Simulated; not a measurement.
**AsBH₅N: one molecule under many settings**

Aim: run AsBH₅N under a spread of inputs, and see what each costs and gives.

Method: the settings change from run to run; program: unnamed code, Gaussian basis.

### 1 The molecule

The structure was relaxed beforehand with PBE0-D4 in a triple-zeta def2 set.

SMILES `B[AsH]N`, 8 atoms, charge 0, spin multiplicity 1.

Atoms are counted from 1 here; the program's logs count them from 0.

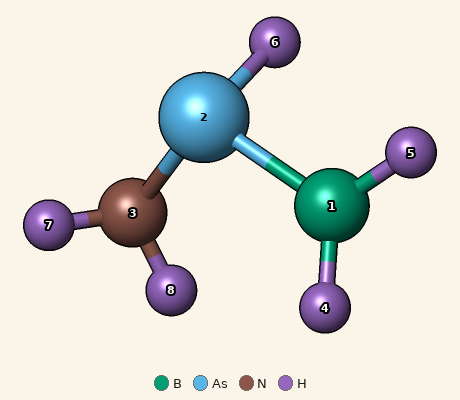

The geometry (boron teal, arsenic blue, nitrogen brown, hydrogen purple); atoms are numbered from 1 in the order of the file.

### 2 B3LYP5/cc-pVTZ

This run has multiplicity 3, atoms shaken by 0.08 Å, high accuracy.

Contents of in.yaml:

```yaml
crystal:
  periodic: [false, false, false]
  atoms:
    - {symbol: B, position_ang: [-0.843670, 0.571188, -0.849741]}
    - {symbol: As, position_ang: [0.542073, 0.800549, 0.213058]}
    - {symbol: N, position_ang: [0.874407, -0.903514, 0.788602]}
    - {symbol: H, position_ang: [-1.182788, -0.321936, -1.483984]}
    - {symbol: H, position_ang: [-1.378257, 1.738350, -1.237650]}
    - {symbol: H, position_ang: [0.232697, 1.286577, 1.346139]}
    - {symbol: H, position_ang: [1.658248, -1.407331, 0.589513]}
    - {symbol: H, position_ang: [0.152998, -1.664316, 0.646566]}
basis:
  gaussian: {orbitals: cc-pVTZ}
magnetization: {spin_polarized: true, initial_magnetization: 2}
hamiltonian: {xc: {name: B3LYP5}}
accuracy: high
output: {forces: true}
```

Started as:

```bash
$ dft run in.yaml --threads 2 --pin off --events-out ev --progress --plain --max-ram 4352MiB
```

Log:

```text
Functional definition: B3LYP5
  name "B3LYP5"
  cite "Stephens, Devlin, Chabalowski & Frisch, J. Phys. Chem. 98, 11623 (1994) doi:10.1021/j100096a001"
  cite "Becke, Phys. Rev. A 38, 3098 (1988) doi:10.1103/PhysRevA.38.3098"
  cite "Lee, Yang & Parr, Phys. Rev. B 37, 785 (1988) doi:10.1103/PhysRevB.37.785"
  cite "Vosko, Wilk & Nusair, Can. J. Phys. 58, 1200 (1980) doi:10.1139/p80-159"
  parameter a0 = 0.2
  parameter ax = 0.72
  parameter ac = 0.81
  exchange = (1 - a0 - ax)*slater_x + ax*b88_x + a0*exact_x
  correlation = (1 - ac)*vwn5_c + ac*lyp_c
2992 factors; integrals over basis functions are off by at most 4.6e-9 eV
mean field evaluation 1: about -63071.5105 eV, gradient 4.8e1 eV
mean field evaluation 2: about -63048.0502 eV, gradient 8.0e1 eV
mean field evaluation 4: about -63080.7770 eV, gradient 6.7e0 eV
mean field evaluation 8: about -63081.1115 eV, gradient 7.3e-1 eV
mean field evaluation 16: about -63081.1188 eV, gradient 1.5e-2 eV
mean field evaluation 32: about -63081.1188 eV, gradient 6.4e-7 eV
mean field -63081.11878836 eV, -2318.1883575543 hartree, gradient 6.8e-8 eV, S^2 2.005964; 3 other end points of the search recorded, 0 dependent functions left out
the calculation of the forces begins
reference -63081.11882823 eV, -2318.1883590195 hartree; 26, 24 occupied and 147, 149 virtual orbitals, 2992 factors
Total energy: -63081.11882823 eV, -2318.1883590195 hartree
Atom 0 at    -0.843670     0.571188    -0.849741 Å, force    -5.415146     3.215070    -4.070377 eV/Å
Atom 1 at     0.542073     0.800549     0.213058 Å, force     4.973188    -3.680581    -4.229213 eV/Å
Atom 2 at     0.874407    -0.903514     0.788602 Å, force    -2.566452    -1.259458     0.972494 eV/Å
Atom 3 at    -1.182788    -0.321936    -1.483984 Å, force    -0.022906    -1.182168    -0.248512 eV/Å
Atom 4 at    -1.378257     1.738350    -1.237650 Å, force     0.829580    -1.768223     0.641014 eV/Å
Atom 5 at     0.232697     1.286577     1.346139 Å, force    -1.418593     3.764001     7.491976 eV/Å
Atom 6 at     1.658248    -1.407331     0.589513 Å, force     3.416914    -0.901937    -0.119442 eV/Å
Atom 7 at     0.152998    -1.664316     0.646566 Å, force     0.203416     1.813295    -0.437940 eV/Å
Dipole moment:     0.661467    -0.258053     0.440586 e Å
```

It took 30 s on 2 threads of Arm Neoverse V2, shared host; peak memory 1 GiB.

Largest force 8.504 eV/Å, dipole 4.01 D, ⟨S²⟩ 2.006.

### 3 BLYP/def2-mTZVP

Set apart from the defaults: charge +1, multiplicity 2, D3(BJ) with three-body dispersion.

Contents of in.yaml:

```yaml
crystal:
  periodic: [false, false, false]
  atoms:
    - {symbol: B, position_ang: [-0.903492, 0.664936, -0.956899]}
    - {symbol: As, position_ang: [0.721755, 0.657256, 0.160482]}
    - {symbol: N, position_ang: [0.899978, -1.044837, 0.874935]}
    - {symbol: H, position_ang: [-1.243723, -0.307057, -1.563449]}
    - {symbol: H, position_ang: [-1.452739, 1.710926, -1.132048]}
    - {symbol: H, position_ang: [0.159299, 1.384481, 1.368532]}
    - {symbol: H, position_ang: [1.769874, -1.461117, 0.573267]}
    - {symbol: H, position_ang: [0.141349, -1.661789, 0.619380]}
basis:
  gaussian: {orbitals: def2-mTZVP}
total_charge: 1
magnetization: {spin_polarized: true, initial_magnetization: 1}
hamiltonian: {xc: {name: BLYP}, dispersion: d3bjatm}
```

Same command.

Log:

```text
Functional definition: BLYP
  name "BLYP"
  cite "Becke, Phys. Rev. A 38, 3098 (1988) doi:10.1103/PhysRevA.38.3098"
  cite "Lee, Yang & Parr, Phys. Rev. B 37, 785 (1988) doi:10.1103/PhysRevB.37.785"
  parameter beta = 0.0042
  parameter a = 0.04918
  parameter b = 0.132
  parameter c = 0.2533
  parameter d = 0.349
  exchange = b88_x(beta = beta)
  correlation = lyp_c(a = a, b = b, c = c, d = d)
890 factors; their error is unknown
mean field evaluation 1: about -63058.6146 eV, gradient 7.3e1 eV
mean field evaluation 2: about -62972.3406 eV, gradient 1.2e2 eV
mean field evaluation 4: about -63073.4227 eV, gradient 3.1e1 eV
mean field evaluation 8: about -63079.8754 eV, gradient 4.9e0 eV
mean field evaluation 16: about -63079.9973 eV, gradient 1.5e-2 eV
mean field evaluation 32: about -63077.3436 eV, gradient 3.4e0 eV
mean field -63079.99725892 eV, -2318.1471421075 hartree, gradient 5.6e-5 eV, S^2 0.752693; 4 other end points of the search recorded, 0 dependent functions left out
reference -63079.99758203 eV, -2318.1471539815 hartree; 25, 24 occupied and 64, 65 virtual orbitals, 890 factors
Total energy: -63080.31128685 eV, -2318.1586824210 hartree
```

Wall time 3.9 s (2 threads of Arm Neoverse V2, shared host).

⟨S²⟩ 0.753.

### 4 PBE-QIDH/cc-pVTZ

Options: multiplicity 3, atoms shaken by 0.03 Å.

Contents of in.yaml:

```yaml
crystal:
  periodic: [false, false, false]
  atoms:
    - {symbol: B, position_ang: [-0.853828, 0.706632, -0.945603]}
    - {symbol: As, position_ang: [0.732425, 0.635076, 0.146640]}
    - {symbol: N, position_ang: [0.920526, -1.016182, 0.897779]}
    - {symbol: H, position_ang: [-1.216049, -0.293196, -1.553261]}
    - {symbol: H, position_ang: [-1.430508, 1.713618, -1.118708]}
    - {symbol: H, position_ang: [0.128420, 1.437264, 1.402401]}
    - {symbol: H, position_ang: [1.781009, -1.473874, 0.584643]}
    - {symbol: H, position_ang: [0.153250, -1.684356, 0.653762]}
basis:
  gaussian: {orbitals: cc-pVTZ}
magnetization: {spin_polarized: true, initial_magnetization: 2}
hamiltonian: {xc: {name: PBE-QIDH}}
```

Same command.

Log:

```text
Functional definition: PBE-QIDH
  name "PBE-QIDH"
  cite "Brémond, Sancho-García, Pérez-Jiménez & Adamo, J. Chem. Phys. 141, 031101 (2014) doi:10.1063/1.4890314"
  cite "Perdew, Burke & Ernzerhof, Phys. Rev. Lett. 77, 3865 (1996) doi:10.1103/PhysRevLett.77.3865"
  parameter a = 3^(-1/3)
  parameter c = 1/3
  exchange = (1 - a)*pbe_x + a*exact_x
  correlation = (1 - c)*pbe_c + c*(mp2_os + mp2_ss)
1023 factors; integrals over basis functions are off by at most 8.6e-4 eV
mean field evaluation 1: about -63057.8345 eV, gradient 2.8e1 eV
mean field evaluation 2: about -63057.8368 eV, gradient 2.8e1 eV
mean field evaluation 4: about -63061.5621 eV, gradient 3.1e0 eV
mean field evaluation 8: about -63061.6616 eV, gradient 2.7e-1 eV
mean field evaluation 16: about -63061.6668 eV, gradient 4.8e-3 eV
mean field evaluation 32: about -63060.6620 eV, gradient 5.9e0 eV
mean field -63061.66684109 eV, -2317.4735116770 hartree, gradient 5.9e-6 eV, S^2 2.012237; 2 other end points of the search recorded, 0 dependent functions left out
11 core orbitals not correlated: weight in the atoms' cores, before any rotation towards them, 1.000 or more for the frozen orbitals, at most 0.000 for the correlated occupied ones
reference -63061.66685360 eV, -2317.4735121369 hartree; 15, 13 occupied and 147, 149 virtual orbitals, 1023 factors
second order -16.14983398 eV of doubles, -0.00000000 eV of singles
Total energy: -63067.05013160 eV, -2317.6713439543 hartree
```

Wall time 7.5 s (2 threads of Arm Neoverse V2, shared host); peak memory 0.4 GiB.

⟨S²⟩ 2.012.

### 5 RPA/def2-TZVP

This run has finite nuclei, high accuracy, the search for lower states set to full.

Contents of in.yaml:

```yaml
crystal:
  periodic: [false, false, false]
  atoms:
    - {symbol: B, position_ang: [-0.903492, 0.664936, -0.956899]}
    - {symbol: As, position_ang: [0.721755, 0.657256, 0.160482]}
    - {symbol: N, position_ang: [0.899978, -1.044837, 0.874935]}
    - {symbol: H, position_ang: [-1.243723, -0.307057, -1.563449]}
    - {symbol: H, position_ang: [-1.452739, 1.710926, -1.132048]}
    - {symbol: H, position_ang: [0.159299, 1.384481, 1.368532]}
    - {symbol: H, position_ang: [1.769874, -1.461117, 0.573267]}
    - {symbol: H, position_ang: [0.141349, -1.661789, 0.619380]}
basis:
  gaussian: {orbitals: def2-TZVP, nuclear_model: gaussian}
hamiltonian: {xc: {name: PBE0}}
correlation: {method: rpa}
accuracy: high
scf: {lower_state_search: full}
```

Same command.

Log:

```text
Functional definition: PBE0
  name "PBE0"
  cite "Adamo & Barone, J. Chem. Phys. 110, 6158 (1999) doi:10.1063/1.478522"
  cite "Perdew, Burke & Ernzerhof, Phys. Rev. Lett. 77, 3865 (1996) doi:10.1103/PhysRevLett.77.3865"
  parent pbe
  parameter a = 0.25
  parameter kappa = 0.804
  parameter beta = 0.06672455060314922
  exchange = (1 - a)*pbe_x(kappa = kappa, mu = beta*pi^2/3) + a*exact_x
  correlation = pbe_c(beta = beta)
2485 factors; integrals over basis functions are off by at most 4.6e-9 eV
mean field evaluation 1: about -63072.1167 eV, gradient 5.7e1 eV
mean field evaluation 2: about -63072.2543 eV, gradient 5.7e1 eV
mean field evaluation 4: about -63078.2919 eV, gradient 9.8e0 eV
mean field evaluation 8: about -63078.5713 eV, gradient 1.3e0 eV
mean field evaluation 16: about -63078.5750 eV, gradient 2.0e-4 eV
mean field -63078.57500855 eV, -2318.0948753705 hartree, gradient 4.9e-8 eV, S^2 0.000000; 0 other end points of the search recorded, 0 dependent functions left out
11 core orbitals not correlated: weight in the atoms' cores, before any rotation towards them, 1.000 or more for the frozen orbitals, at most 0.000 for the correlated occupied ones
reference -63027.29656571 eV, -2316.2104273538 hartree; 14, 14 occupied and 115, 115 virtual orbitals, 2485 factors
Total energy: -63050.75614715 eV, -2317.0725510704 hartree
```

Wall time 12 s (2 threads of Arm Neoverse V2, shared host); peak memory 0.66 GiB.

### 6 wB97X-V/cc-pVDZ

Options: atoms shaken by 0.15 Å.

Contents of in.yaml:

```yaml
crystal:
  periodic: [false, false, false]
  atoms:
    - {symbol: B, position_ang: [-1.240813, 0.775777, -1.070129]}
    - {symbol: As, position_ang: [0.563161, 0.591619, 0.110624]}
    - {symbol: N, position_ang: [0.891608, -0.934202, 0.881456]}
    - {symbol: H, position_ang: [-1.356558, -0.464228, -1.574087]}
    - {symbol: H, position_ang: [-1.625953, 1.855104, -1.290071]}
    - {symbol: H, position_ang: [0.207037, 1.575599, 1.535735]}
    - {symbol: H, position_ang: [1.743813, -1.065881, 0.425109]}
    - {symbol: H, position_ang: [0.242880, -1.669297, 0.558007]}
basis:
  gaussian: {orbitals: cc-pVDZ}
hamiltonian: {xc: {name: wB97X-V}}
output: {forces: true}
```

Launched as before.

Log:

```text
Functional definition: wB97X-V
  name "wB97X-V"
  cite "Mardirossian & Head-Gordon, Phys. Chem. Chem. Phys. 16, 9904 (2014) doi:10.1039/C3CP54374A"
  cite "Becke, J. Chem. Phys. 107, 8554 (1997) doi:10.1063/1.475007"
  cite "Vydrov & Van Voorhis, J. Chem. Phys. 133, 244103 (2010) doi:10.1063/1.3521275"
  parameter omega = 0.3/bohr
  parameter cx = 0.167
  parameter cx1 = 0.603
  parameter cx2 = 1.194
  parameter css0 = 0.556
  parameter css1 = -0.257
  parameter cos0 = 1.219
  parameter cos1 = -1.850
  parameter b = 6.0
  parameter c = 0.01
  exchange = spin_sum(e_x_unif_sr(omega)*poly(b97_u_x, 1 - cx, cx1, cx2)) + cx*exact_x_sr(omega) + exact_x_lr(omega)
  correlation = spin_sum(e_c_pw_same_spin*poly(b97_u_same, css0, css1))
      + integral(e_c_pw_opposite_spin*poly(b97_u_opposite, cos0, cos1)) + vv10(b, c)
812 factors; integrals over basis functions are off by at most 1.3e-3 eV
255 factors; integrals over basis functions are off by at most 1.1e-5 eV
mean field evaluation 1: about -63076.7319 eV, gradient 3.6e1 eV
mean field evaluation 2: about -63077.0474 eV, gradient 3.4e1 eV
mean field evaluation 4: about -63079.3798 eV, gradient 6.6e-1 eV
mean field evaluation 8: about -63079.4498 eV, gradient 6.4e-2 eV
mean field evaluation 16: about -63079.4499 eV, gradient 1.2e-4 eV
mean field -63079.44987456 eV, -2318.1270261032 hartree, gradient 4.4e-5 eV, S^2 0.000000; 0 other end points of the search recorded, 0 dependent functions left out
the calculation of the forces begins
reference -63079.44987295 eV, -2318.1270260440 hartree; 25, 25 occupied and 55, 55 virtual orbitals, 812 factors
Total energy: -63079.44987295 eV, -2318.1270260440 hartree
Atom 0 at    -1.240813     0.775777    -1.070129 Å, force     2.744986    -3.867932     1.145964 eV/Å
Atom 1 at     0.563161     0.591619     0.110624 Å, force    -2.756007     6.235394    -0.033865 eV/Å
Atom 2 at     0.891608    -0.934202     0.881456 Å, force    -1.772977    -2.624012     1.321097 eV/Å
Atom 3 at    -1.356558    -0.464228    -1.574087 Å, force    -0.517964     2.417412     0.386331 eV/Å
Atom 4 at    -1.625953     1.855104    -1.290071 Å, force    -0.644764     0.632429    -0.402234 eV/Å
Atom 5 at     0.207037     1.575599     1.535735 Å, force     0.349033    -1.382401    -2.226656 eV/Å
Atom 6 at     1.743813    -1.065881     0.425109 Å, force     2.248355    -1.508934    -0.553542 eV/Å
Atom 7 at     0.242880    -1.669297     0.558007 Å, force     0.349338     0.098044     0.362904 eV/Å
Dipole moment:    -0.080833    -0.271705    -0.242677 e Å
```

Run time: 4.9 s. Hardware: 2 threads of Arm Neoverse V2, shared host.

Largest force 6.817 eV/Å, dipole 1.79 D.

### 7 B97M-V/def2-SVP

Set apart from the defaults: high accuracy.

Contents of in.yaml:

```yaml
crystal:
  periodic: [false, false, false]
  atoms:
    - {symbol: B, position_ang: [-0.903492, 0.664936, -0.956899]}
    - {symbol: As, position_ang: [0.721755, 0.657256, 0.160482]}
    - {symbol: N, position_ang: [0.899978, -1.044837, 0.874935]}
    - {symbol: H, position_ang: [-1.243723, -0.307057, -1.563449]}
    - {symbol: H, position_ang: [-1.452739, 1.710926, -1.132048]}
    - {symbol: H, position_ang: [0.159299, 1.384481, 1.368532]}
    - {symbol: H, position_ang: [1.769874, -1.461117, 0.573267]}
    - {symbol: H, position_ang: [0.141349, -1.661789, 0.619380]}
basis:
  gaussian: {orbitals: def2-SVP}
hamiltonian: {xc: {name: B97M-V}}
accuracy: high
output: {forces: true}
```

Launched as before.

Log:

```text
Functional definition: B97M-V
  name "B97M-V"
  cite "Mardirossian & Head-Gordon, J. Chem. Phys. 142, 074111 (2015) doi:10.1063/1.4907719"
  cite "Becke, J. Chem. Phys. 107, 8554 (1997) doi:10.1063/1.475007"
  cite "Vydrov & Van Voorhis, J. Chem. Phys. 133, 244103 (2010) doi:10.1063/1.3521275"
  # Of w^i u^j: cxij and so on, Table III.
  parameter cx00 = 1.000
  parameter cx01 = 1.308
  parameter cx02 = 1.901
  parameter cx10 = 0.416
  parameter cx11 = 3.070
  parameter css00 = 1.000
  parameter css02 = -1.855
  parameter css10 = -5.668
  parameter css32 = -20.497
  parameter css42 = -20.364
  parameter cos00 = 1.000
  parameter cos01 = 1.573
  parameter cos03 = -6.298
  parameter cos10 = 2.535
  parameter cos32 = -6.427
  parameter b = 6.0
  parameter c = 0.01
  gx(w, u) = cx00 + cx01*u + cx02*u^2 + (cx10 + cx11*u)*w
  gss(w, u) = css00 + css02*u^2 + css10*w + (css32*w^3 + css42*w^4)*u^2
  gos(w, u) = cos00 + cos01*u + cos03*u^3 + cos10*w + cos32*w^3*u^2
  exchange = spin_sum(e_x_unif_s*gx(b97_w, b97_u_x))
  correlation = spin_sum(e_c_pw_mod_same_spin*gss(b97_w, b97_u_same))
      + integral(e_c_pw_mod_opposite_spin*gos(b97_w_opposite, b97_u_opposite)) + vv10(b, c)
1896 factors; integrals over basis functions are off by at most 4.5e-9 eV
mean field evaluation 1: about -63061.3451 eV, gradient 5.2e1 eV
mean field evaluation 2: about -63044.0361 eV, gradient 9.4e1 eV
mean field evaluation 4: about -63067.2107 eV, gradient 9.8e0 eV
mean field evaluation 8: about -63067.5892 eV, gradient 1.4e-1 eV
mean field evaluation 16: about -63067.5892 eV, gradient 3.8e-6 eV
mean field -63067.58923171 eV, -2317.6911555179 hartree, gradient 2.6e-8 eV, S^2 0.000000; 0 other end points of the search recorded, 0 dependent functions left out
the calculation of the forces begins
reference -63067.58923669 eV, -2317.6911557009 hartree; 25, 25 occupied and 60, 60 virtual orbitals, 1896 factors
Total energy: -63067.58923669 eV, -2317.6911557009 hartree
Atom 0 at    -0.903492     0.664936    -0.956899 Å, force     0.227115    -0.004313     0.185616 eV/Å
Atom 1 at     0.721755     0.657256     0.160482 Å, force    -0.056080    -0.006557    -0.009051 eV/Å
Atom 2 at     0.899978    -1.044837     0.874935 Å, force    -0.009533     0.205159     0.178768 eV/Å
Atom 3 at    -1.243723    -0.307057    -1.563449 Å, force    -0.070511    -0.176825    -0.127233 eV/Å
Atom 4 at    -1.452739     1.710926    -1.132048 Å, force    -0.119163     0.185513    -0.040989 eV/Å
Atom 5 at     0.159299     1.384481     1.368532 Å, force     0.008666     0.029123    -0.013972 eV/Å
Atom 6 at     1.769874    -1.461117     0.573267 Å, force     0.071103    -0.104583    -0.090023 eV/Å
Atom 7 at     0.141349    -1.661789     0.619380 Å, force    -0.051595    -0.127517    -0.083117 eV/Å
Dipole moment:     0.020028    -0.203039    -0.102956 e Å
```

Wall time 24 s (2 threads of Arm Neoverse V2, shared host); peak memory 0.42 GiB.

Largest force 0.293 eV/Å, dipole 1.10 D.

### 8 LC-wPBE/x2c-TZVPPall

Options: coordinates scaled by 0.96.

Contents of in.yaml:

```yaml
crystal:
  periodic: [false, false, false]
  atoms:
    - {symbol: B, position_ang: [-0.867352, 0.638339, -0.918623]}
    - {symbol: As, position_ang: [0.692885, 0.630966, 0.154063]}
    - {symbol: N, position_ang: [0.863979, -1.003044, 0.839938]}
    - {symbol: H, position_ang: [-1.193974, -0.294775, -1.500911]}
    - {symbol: H, position_ang: [-1.394629, 1.642489, -1.086766]}
    - {symbol: H, position_ang: [0.152927, 1.329102, 1.313791]}
    - {symbol: H, position_ang: [1.699079, -1.402673, 0.550336]}
    - {symbol: H, position_ang: [0.135695, -1.595318, 0.594604]}
basis:
  gaussian: {orbitals: x2c-TZVPPall}
hamiltonian: {xc: {name: LC-wPBE}}
```

The command is unchanged.

Log:

```text
Functional definition: LC-wPBE
  name "LC-wPBE"
  cite "Vydrov & Scuseria, J. Chem. Phys. 125, 234109 (2006) doi:10.1063/1.2409292"
  cite "Heyd & Scuseria, J. Chem. Phys. 120, 7274 (2004) doi:10.1063/1.1668634"
  cite "Ernzerhof & Perdew, J. Chem. Phys. 109, 3313 (1998) doi:10.1063/1.476928"
  cite "Perdew, Burke & Ernzerhof, Phys. Rev. Lett. 77, 3865 (1996) doi:10.1103/PhysRevLett.77.3865"
  parent pbe
  parameter omega = 0.4/bohr
  exchange = pbe_x_sr(omega) + exact_x_lr(omega)
  correlation = pbe_c
1007 factors; their error is unknown
317 factors; integrals over basis functions are off by at most 2.3e-5 eV
mean field evaluation 1: about -63754.7546 eV, gradient 4.8e1 eV
mean field evaluation 2: about -63755.3421 eV, gradient 4.6e1 eV
mean field evaluation 4: about -63758.7997 eV, gradient 1.3e0 eV
mean field evaluation 8: about -63758.8069 eV, gradient 6.9e-2 eV
mean field evaluation 16: about -63758.7766 eV, gradient 9.4e-5 eV
mean field -63758.77661860 eV, -2343.0918234824 hartree, gradient 3.5e-5 eV, S^2 0.000000; 0 other end points of the search recorded, 0 dependent functions left out
reference -63758.77661860 eV, -2343.0918234827 hartree; 25, 25 occupied and 155, 155 virtual orbitals, 1007 factors
Total energy: -63758.77661860 eV, -2343.0918234827 hartree
Relativity: scalar
```

Wall time 2.2 s (2 threads of Arm Neoverse V2, shared host).

[end of part 1 of 2]
